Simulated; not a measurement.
**TmGa3: density, localisation and related maps**

```yaml
crystal:
  lattice:
    - [4.19139, 0.00000, 0.00000]
    - [0.00000, 4.19139, 0.00000]
    - [0.00000, 0.00000, 4.19139]
  atoms:
    - { symbol: Tm, position: [0.00000, 0.00000, 0.00000] }
    - { symbol: Ga, position: [0.50000, 0.50000, 0.00000] }
    - { symbol: Ga, position: [0.50000, 0.00000, 0.50000] }
    - { symbol: Ga, position: [0.00000, 0.50000, 0.50000] }
```

Space group Pm-3m; the SCF solution may not be the lowest one; no Hubbard U on the f states and no spin–orbit coupling; spin-polarised.

The calculation used an electronic-structure code, Kohn-Sham DFT of a periodic cell, BLYP with D3(BJ), built-in PAW.

Core electrons are frozen (PAW), and the valence fields are smoothed inside the atomic spheres.

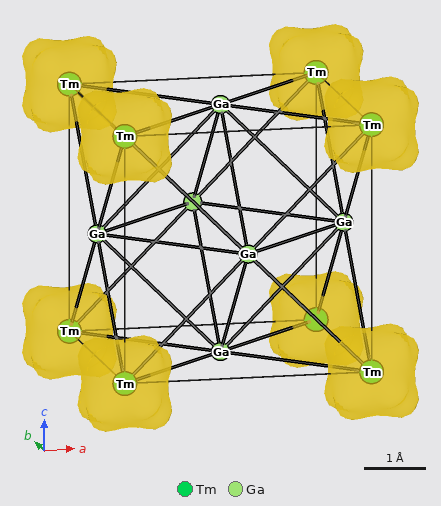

Figure 1. Isosurface of the spin density (up minus down) at +0.05 e/Å³ (yellow), seen slightly off an axis. Sticks mark near contacts.

Which atoms carry the moments, and with what signs?

The spin density sits on Tm: +1.3 μB in one cell of 4 atoms: parallel moments, as they must be, since the calculation's own cell holds one magnetic site. The cell of the calculation (4 atoms) carries 1.2 μB of net spin moment.

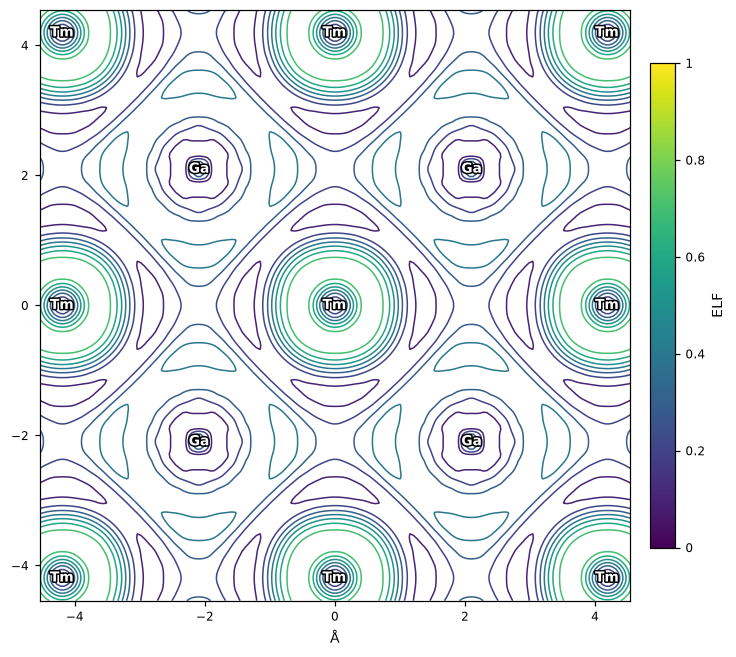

Figure 2. Electron localisation function on the (001) plane of the conventional cell.

Interpret the plot.

- The plane passes through Tm and Ga nuclei.
- Tm–Ga (2.96 Å): the ELF is about 0.15 at the midpoint: no localised pair shows between them.
- The features right at Tm and Ga lie inside the PAW spheres, where the map follows smoothed inner orbitals and isn't to be read closely.

Cost: the BLYP+D3(BJ) cell relaxation behind this (4 atoms in its input) took 7.5 s on 2 threads of AMD EPYC 9R45 (Zen 5), with a peak memory of 0.53 GiB. Launch command: `dft run input.yaml --threads 2 --pin off --max-ram 5632MiB --backend cpu --events-out ev --progress --plain --runs-dir out`. The host was shared, and the program was a development build.
